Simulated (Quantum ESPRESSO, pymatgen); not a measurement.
# Lattice constants of Ta₃Sb: measured and computed

Ta₃Sb in the cubic space group Pm3̄n, with a = 5.265 Å, as measured (Zeitschrift fuer Physik 230, 443 (1970)). The cell and the atoms were relaxed at zero pressure with three functionals in Quantum ESPRESSO.

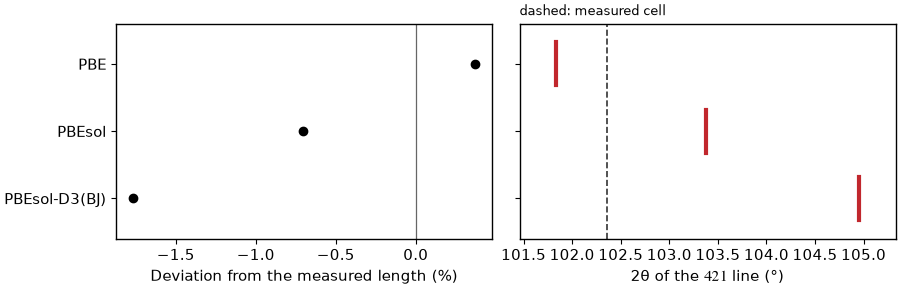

The volume deviates by −5.2 % with PBEsol-D3(BJ), the smallest cell, to +1.1 % with PBE, the largest. The dispersion correction in PBEsol-D3(BJ) makes the cell's volume 3.2 % smaller than with PBEsol alone. In a powder pattern that matters: with Co Kα radiation (1.7903 Å) the (421) line stands at 102.36° for the measured cell and between 101.83° and 104.96° for the computed ones, a smaller cell giving the larger angle. The computed cells leave out thermal expansion and zero-point motion, which usually make a real cell slightly larger; the temperature of the measurement isn't recorded.

| functional | a (Å) | volume (%) |
| --- | --- | --- |
| measured | 5.265 |  |
| PBEsol-D3(BJ) | 5.172 | −5.2 |
| PBEsol | 5.228 | −2.1 |
| PBE | 5.285 | +1.1 |

Wall times of the underlying runs (Ta3Sb), on shared hosts:

| program | run | level | atoms | k-mesh | cutoff | hardware | wall time |
| --- | --- | --- | --- | --- | --- | --- | --- |
| pymatgen | X-ray powder pattern | – | – | – | – | 4 threads of Arm Neoverse V1 | 2.4 s |
| Quantum ESPRESSO's pw.x | cell relaxation | PBE | 8 | 6×6×6 | 544.2 eV | 4 MPI ranks of Arm Neoverse V1 | 2.4 min |
| Quantum ESPRESSO's pw.x | cell relaxation | PBEsol-D3(BJ) | 8 | 6×6×6 | 544.2 eV | 4 MPI ranks of Arm Neoverse V1 | 2.7 min |
| Quantum ESPRESSO's pw.x | cell relaxation | PBEsol | 8 | 6×6×6 | 544.2 eV | 4 MPI ranks of Arm Neoverse V1 | 2.5 min |

[This study's Quantum ESPRESSO runs used version 7.5.]
